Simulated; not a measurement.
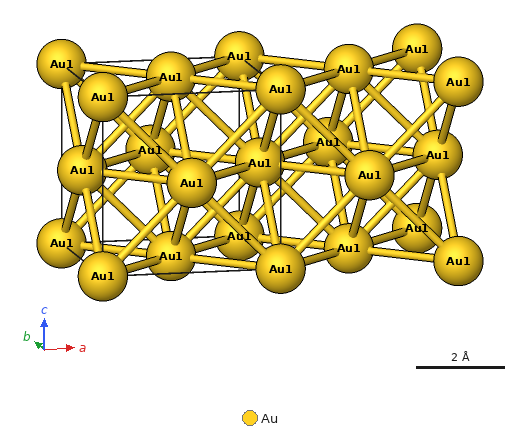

The input geometry (ball-and-stick view of the cell 4 times as large as that of the calculation, set on its symmetry axes, repeated 2 × 1 × 1, seen slightly off an axis; atoms are numbered from 1 in the order of the input). Near neighbours in the crystal (not all of them lie inside the picture): Au has 12 Au at 2.94 Å.

Geometry relaxation, with input and output: Au

- system: Au (Fm-3m, 1 atom in the cell)
- method: DFT PBE, scalar-relativistic, plane waves, PAW, no spin polarisation

The structure derives from an entry of the Crystallography Open Database. It belongs to a series of runs on one base structure; here: cell and atoms relaxed tightly for response. Figures and captions count atoms from 1; the log counts them from 0 in places.

**Input**
```yaml
crystal:
  lattice:
    - [0.0, 2.0790566513, 2.0790566513]
    - [2.0790566513, 0.0, 2.0790566513]
    - [2.0790566513, 2.0790566513, 0.0]
  atoms:
    - { symbol: Au, position: [0.0, 0.0, 0.0] }
basis:
  ecutwfc: 420
kpoints:
  mp_grid: { grid: [20, 20, 20] }
hamiltonian:
  xc: pbe
scf:
  occupations: { method: fermi_dirac, width: 0.15 }
output:
  forces: true
  stress: true
  eigenvalues: true
relax:
  adjacent_minimum: "off"
  f_tol: 0.001
  max_steps: 60
  cell: { stress_tol: 0.01 }
```

Command:
```bash
dft run input.yaml --threads 1 --pin off --max-ram 3072MiB --backend cpu --events-out ev --progress --plain --runs-dir out
```

**Output**
```
Engine: dft, x86_64-unknown-linux-gnu
Pseudopotentials: kind: paw
Pseudopotential: Au, paw, valence charge 19, recommended cutoff 420 eV (normal), Au.paw
Functional definition: PBE
  parameter kappa = 0.804
  parameter beta = 0.06672455060314922
  exchange = pbe_x(kappa = kappa, mu = beta*pi^2/3)
  correlation = pbe_c(beta = beta)
Crystal: 1 atoms, lattice volume = 17.973 Å³
Basis set: ecut = 420 eV, 339 PW (Γ), exchange–correlation on 40×40×40 points (8 copies of the dense FFT grid, shifted against one another)
Bands: 14, of which v1, the nominal top of the filled ones, is band 10 counted from 1 (9 counted from 0)
Symmetry: 48 space group operations
Space group: Fm-3m (ITA 225), of the structure as read, at distance tolerance 2.6e-5 Å
k-points: 256 of 8000
Non-local potential: Au, projectors of the file, l = 0: 3, l = 1: 2, l = 2: 2, l = 3: 1
PAW form: soft (Blöchl's): semilocal exchange-correlation on the pseudo side does not see the compensation charge
PAW one-centre angular grid: Au, 590 points (default); XC on 64 Gauss nodes
Initial density: superposition of atomic densities (neutral atoms: chi_scale 0, normalization atom), corrected by the library's trained network
Initial wavefunctions: pseudopotential atomic-orbital guess
Functional: x = pbe(κ = 0.804, μ = 0.2195149727645171), c = pbe(β = 0.06672455060314922)
SCF iter   1: F=—  HF=-13149.338342 eV  |F-HF|=—  |Δ(HF+E_count)|=         —  Δρ=1.46e-3  dr2=6.27e-5  ethr=1.77e-3  ⟨swp⟩=4.5  Hψ=17518  notcnv=0
preconditioner: auto → none  [metal: Δε(μ)=0.096 eV  Ē_g=15.508 eV  σ=0.150 eV  W_gap=0.16  n_scr=8 (ndim 8)  ℏωp=29.0 eV  f_vac=0.000  D(μ)=0.28/eV (n_scr^D=0)  sad-step TF]
SCF iter   2: F=—  HF=-13149.338738 eV  |F-HF|=—  |Δ(HF+E_count)|=   3.96e-4  Δρ=8.21e-4  dr2=2.23e-5  ethr=3.30e-7  ⟨swp⟩=2.3  Hψ=8125  notcnv=0
SCF iter   3: F=—  HF=-13149.338823 eV  |F-HF|=—  |Δ(HF+E_count)|=   8.52e-5  Δρ=9.20e-5  dr2=1.26e-6  ethr=1.17e-7  ⟨swp⟩=2.0  Hψ=5017  notcnv=0
SCF iter   4: F=—  HF=-13149.338823 eV  |F-HF|=—  |Δ(HF+E_count)|=   3.61e-7  Δρ=3.54e-5  dr2=1.09e-7  ethr=6.63e-9  ⟨swp⟩=2.2  Hψ=5159  notcnv=0
iter 5 did not close the SCF: its close was put off for the readings that it lacked (scf_convergence_deferred on its scf_iter line)
SCF iter   5: F=-13149.338823 eV  HF=-13149.338823 eV  |F-HF|=5.75e-10  |Δ(HF+E_count)|=   2.57e-8  Δρ=8.97e-6  dr2=7.11e-9  ethr=5.75e-10  ⟨swp⟩=2.3  Hψ=5804  notcnv=0
SCF iter   6: F=-13149.338823 eV  HF=-13149.338823 eV  |F-HF|=5.46e-12  |Δ(HF+E_count)|=   2.09e-9  Δρ=1.13e-6  dr2=9.33e-11  ethr=3.74e-11  ⟨swp⟩=1.2  Hψ=11012  notcnv=0
SCF 1 converged in 6 iterations: F = -13149.338823 eV  dr2 = 9.33e-11
  greatest PAW one-centre occupation: 1.000 electrons in one spin orbital (limit 2), on the Au atom at site 0 (counted from 0), in its partial waves of l = 0
relax step   1: F+E_penalty+E_count = -13149.33882266 eV  Δ(F+E_penalty+E_count) = +0.000e0 eV  max|allowed force component| = 0.000e0 eV/Å  Δτ_max = 0.0000 Å  P = +0.020 GPa  Ω = 17.973 Å³  (6 SCF iters, dr2 threshold 1.00e-7 eV, accepted)
Crystal: 1 atoms, lattice volume = 17.980 Å³
Initial density: handed on by an earlier stage of this run
Initial wavefunctions: those handed on with the density
iter 1 solved again at ethr=4.29e-10 eV; its pass at ethr=3.10e-3 eV (dr2=8.16e-8 eV) is discarded
SCF iter   1: F=—  HF=-13149.338820 eV  |F-HF|=—  |Δ(HF+E_count)|=         —  Δρ=2.61e-5  dr2=1.36e-7  ethr=4.29e-10  ⟨swp⟩=2.0  Hψ=23082  notcnv=0
preconditioner: auto → none  [metal: Δε(μ)=0.096 eV  Ē_g=15.505 eV  σ=0.150 eV  W_gap=0.16  n_scr=8 (ndim 8)  ℏωp=29.0 eV  f_vac=0.000  D(μ)=0.28/eV (n_scr^D=0)]
SCF iter   2: F=—  HF=-13149.338820 eV  |F-HF|=—  |Δ(HF+E_count)|=   1.99e-7  Δρ=1.16e-5  dr2=1.10e-8  ethr=4.29e-10  ⟨swp⟩=2.0  Hψ=5007  notcnv=0
SCF iter   3: F=—  HF=-13149.338820 eV  |F-HF|=—  |Δ(HF+E_count)|=   3.21e-9  Δρ=4.50e-6  dr2=1.78e-9  ethr=5.05e-12  ⟨swp⟩=4.2  Hψ=11004  notcnv=0
SCF iter   4: F=-13149.338820 eV  HF=-13149.338820 eV  |F-HF|=3.64e-12  |Δ(HF+E_count)|=  1.35e-10  Δρ=8.55e-7  dr2=5.46e-11  ethr=5.05e-12  ⟨swp⟩=3.0  Hψ=9526  notcnv=0
SCF 2 converged in 4 iterations: F = -13149.338820 eV  dr2 = 5.46e-11
relax step   2: F+E_penalty+E_count = -13149.33882015 eV  Δ(F+E_penalty+E_count) = +2.512e-6 eV  max|allowed force component| = 0.000e0 eV/Å  Δτ_max = 0.0000 Å  P = -0.033 GPa  Ω = 17.980 Å³  energy of the carried Pulay correction = -2.235e-6 eV  (4 SCF iters, dr2 threshold 9.59e-10 eV, rejected (line search))
Crystal: 1 atoms, lattice volume = 17.976 Å³
iter 1 solved again at ethr=1.53e-10 eV; its pass at ethr=3.10e-3 eV (dr2=2.91e-8 eV) is discarded
SCF iter   1: F=—  HF=-13149.338822 eV  |F-HF|=—  |Δ(HF+E_count)|=         —  Δρ=1.57e-5  dr2=4.93e-8  ethr=1.53e-10  ⟨swp⟩=2.1  Hψ=23097  notcnv=0
preconditioner: auto → none  [metal: Δε(μ)=0.096 eV  Ē_g=15.507 eV  σ=0.150 eV  W_gap=0.16  n_scr=8 (ndim 8)  ℏωp=29.0 eV  f_vac=0.000  D(μ)=0.28/eV (n_scr^D=0)]
SCF iter   2: F=—  HF=-13149.338822 eV  |F-HF|=—  |Δ(HF+E_count)|=   1.79e-7  Δρ=6.93e-6  dr2=3.96e-9  ethr=1.53e-10  ⟨swp⟩=2.0  Hψ=5003  notcnv=0
SCF iter   3: F=—  HF=-13149.338822 eV  |F-HF|=—  |Δ(HF+E_count)|=   1.18e-9  Δρ=2.68e-6  dr2=6.18e-10  ethr=2.09e-11  ⟨swp⟩=2.8  Hψ=6004  notcnv=0
SCF iter   4: F=—  HF=-13149.338822 eV  |F-HF|=—  |Δ(HF+E_count)|=  5.64e-11  Δρ=4.62e-7  dr2=1.57e-11  ethr=3.25e-12  ⟨swp⟩=1.2  Hψ=3695  notcnv=0
SCF iter   5: F=-13149.338822 eV  HF=-13149.338822 eV  |F-HF|=0.00e0  |Δ(HF+E_count)|=  1.82e-12  Δρ=4.02e-8  dr2=9.12e-14  ethr=1.00e-12  ⟨swp⟩=2.6  Hψ=13389  notcnv=0
SCF 3 converged in 5 iterations: F = -13149.338822 eV  dr2 = 9.12e-14
relax step   3: F+E_penalty+E_count = -13149.33882198 eV  Δ(F+E_penalty+E_count) = +6.835e-7 eV  max|allowed force component| = 0.000e0 eV/Å  Δτ_max = 0.0000 Å  P = -0.000 GPa  Ω = 17.976 Å³  energy of the carried Pulay correction = -8.375e-7 eV  (5 SCF iters, accepted)
Initial wavefunctions: pseudopotential atomic-orbital guess (no wavefunctions were taken with the density)
iter 1 solved again at ethr=1.76e-10 eV; its pass at ethr=3.10e-3 eV (dr2=3.34e-8 eV) is discarded
SCF iter   1: F=—  HF=-13149.338822 eV  |F-HF|=—  |Δ(HF+E_count)|=         —  Δρ=6.77e-8  dr2=2.61e-13  ethr=1.76e-10  ⟨swp⟩=4.1  Hψ=30585  notcnv=0
SCF iter   2: F=-13149.338822 eV  HF=-13149.338822 eV  |F-HF|=1.82e-12  |Δ(HF+E_count)|=   1.66e-7  Δρ=1.83e-8  dr2=1.55e-14  ethr=1.00e-12  ⟨swp⟩=7.0  Hψ=17721  notcnv=0
SCF 4 converged in 2 iterations: F = -13149.338822 eV  dr2 = 1.55e-14
relax step   4: F+E_penalty+E_count = -13149.33882198 eV  Δ(F+E_penalty+E_count) = +3.638e-12 eV  max|allowed force component| = 0.000e0 eV/Å  Δτ_max = 0.0000 Å  P = +0.000 GPa  Ω = 17.976 Å³  stress off target by 3.77e-5 GPa  SCF on the basis re-selected at this cell (its energy is not comparable with the rows above)  (2 SCF iters)
```

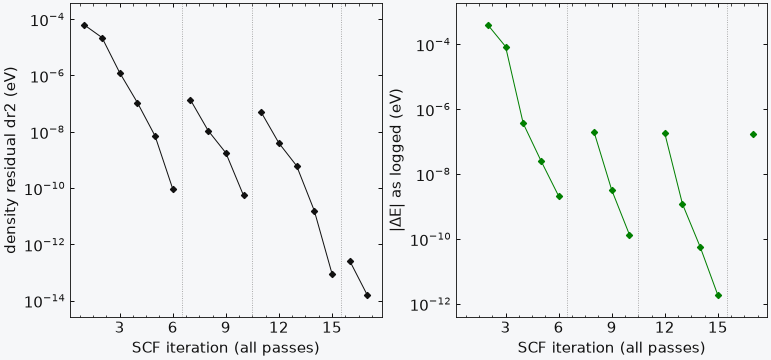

Convergence of the self-consistent field: density residual dr2 and size of the energy change against the SCF iteration. The dotted lines part the SCF passes of the relaxation: geometry steps, rejected trials and re-solves on a re-selected basis. The passes take 6, 4, 5 and 2 iterations.

```
basis re-selected at this cell: Δ(F+E_penalty+E_count) = +3.638e-12 eV, ΔP = +0.000 GPa vs the last step (what re-selecting the basis moved, of the pressure what is left beyond the Pulay correction that the steps carried, after the strain that the cell walked since its last selection, with what the two solves' SCF thresholds leave and, on support functions, any second-order correction that the steps lacked; it is no measure of the basis error at this ecutwfc). This SCF's stress stands 3.77e-5 GPa from its target on what of the cell is left free (relax.cell.stress_tol is 1.00e-2 GPa) and its largest allowed force component is 0.00e0 eV/Å (relax.f_tol is 1.00e-3 eV/Å): within both
SCF converged after 2 iterations
Free energy (F): -13149.338822 eV
Harris-Foulkes:  -13149.338822 eV  (|F-HF|=1.82e-12)
Internal energy: -13149.317923 eV  (E = F + TS)
E sigma→0 (E₀):  -13149.328373 eV
Entropy (-TS):   -0.020899 eV (-20.899 meV/atom)
Fermi energy:    19.213005 eV
--- Per-component energies (eV) ---
  E_band       = -229.810863
  E_kinetic    = 604.094171
  E_local      = -1783.329230  (includes V_loc(G=0)·N_el)
  E_nonlocal   = 74.374511
  E_hartree    = 755.697267
  E_xc         = -227.655865
  E_vxc        = -274.751027  (∫ρ·V_xc dr)
  E_paw        = -9706.747998  (= ΣΔE_a)
  E_vpaw       = -361.595211  (= ΣTr[D̂ρ^β])
  E_aug_tail   = 0.001385  (compensation charges beyond the density's cutoff)
  E_ewald      = -2865.752164
  E_smearing   = -0.020899  (= −TS)
  E_closure    = 0.000000  (closes the sum)
  Σ components = -13149.338822   (vs F -13149.338822, Δ=0.00e0)
--- Forces (eV/Å), atoms counted from 1 ---
  atom   1  Au     0.00000000    -0.00000000     0.00000000
  max |Σ_I F_I| component: 1.31e-30 eV/Å
--- Stress (GPa, compression-positive) ---
        0.000038      -0.000000      -0.000000
       -0.000000       0.000038      -0.000000
       -0.000000      -0.000000       0.000038
  P = ⅓ Tr σ = 0.0000 GPa (0.000 kbar)
--- Band table (eV; the first three rows and the last of 256) ---
  k-point 0: bands = ["-86.0554", "-37.4223", "-37.4223", "-37.4223", "9.8881", "14.7904", "14.7904", "14.7904", "16.1735", "16.1735", "33.7373", "37.4332", "37.4332", "37.4332"]
  k-point 1: bands = ["-86.0552", "-37.4266", "-37.4229", "-37.4229", "9.9717", "14.7644", "14.8186", "14.8186", "16.1610", "16.1610", "33.8286", "36.8441", "37.5239", "37.5239"]
  k-point 2: bands = ["-86.0545", "-37.4393", "-37.4249", "-37.4249", "10.2174", "14.6961", "14.8944", "14.8944", "16.1332", "16.1332", "34.0355", "35.5755", "37.7805", "37.7805"]
  k-point 255: bands = ["-86.0436", "-37.5408", "-37.5408", "-37.4916", "13.6415", "14.3756", "14.3756", "16.0495", "17.5669", "23.6529", "25.3352", "25.3352", "28.3060", "41.3006"]
--- Relaxed structure (3 steps of the walk, 2 accepted, 1 SCFs on fresh bases) ---
  F+E_penalty+E_count = -13149.33882198 eV   max|allowed force component| = 0.000e0 eV/Å   (the final SCF, on the basis selected at the relaxed cell)
  cell:  # Å, volume = 17.9759 Å³
    - [2.547686016447795e-34, 2.079153993277907, 2.079153993277907]
    - [2.079153993277907, 3.057223219737354e-34, 2.079153993277907]
    - [2.079153993277907, 2.079153993277907, 2.038148813158236e-34]
  atoms:
    - { symbol: Au, position: [0.0, 0.0, 0.0] }
```

**Trajectory as extended XYZ (Å, eV, eV/Å), 4 frames, from step=1 to step=4**
```
1
Lattice="0.0000 2.0791 2.0791 2.0791 0.0000 2.0791 2.0791 2.0791 0.0000" Properties=species:S:1:pos:R:3:forces:R:3 step=1 energy=-13149.33882 pressure_GPa=0.02
Au    0.0000    0.0000    0.0000    0.0000   0.0000   0.0000
1
Lattice="0.0000 2.0793 2.0793 2.0793 0.0000 2.0793 2.0793 2.0793 0.0000" Properties=species:S:1:pos:R:3:forces:R:3 step=2 energy=-13149.33882 pressure_GPa=-0.03 accepted=F
Au    0.0000    0.0000    0.0000    0.0000   0.0000   0.0000
1
Lattice="0.0000 2.0792 2.0792 2.0792 0.0000 2.0792 2.0792 2.0792 0.0000" Properties=species:S:1:pos:R:3:forces:R:3 step=3 energy=-13149.33882 pressure_GPa=-0.00
Au    0.0000    0.0000    0.0000    0.0000   0.0000   0.0000
1
Lattice="0.0000 2.0792 2.0792 2.0792 0.0000 2.0792 2.0792 2.0792 0.0000" Properties=species:S:1:pos:R:3:forces:R:3 step=4 energy=-13149.33882 pressure_GPa=0.00
Au    0.0000    0.0000    0.0000    0.0000   0.0000   0.0000
```

**Results in brief**

| quantity | value |
| --- | --- |
| outcome | converged |
| space group (tolerance 0.01 Å) | Fm-3m (225) |
| electrons treated | 19 |
| free energy | −13149.3388 eV |
| Fermi energy | 19.213 eV |
| gap on the k-point mesh | none (metallic) |
| pressure | 0.00 GPa |
| final volume | 17.98 Å³ |
| largest force (length of the vector) at the end | under 0.001 eV/Å |
| final cell | a = 2.940 Å, b = 2.940 Å, c = 2.940 Å, α = 60.00°, β = 60.00°, γ = 60.00° |
| hardware | 1 thread of Intel Xeon @ 2.50GHz (Skylake/Cascade Lake), 189 GiB of memory available, shared host |
| wall time | 33 s |
| peak memory | 0.38 GiB |

**Remarks**

Results for this metal are sensitive to the k-point mesh. Spin–orbit coupling is left out, which matters for Au.
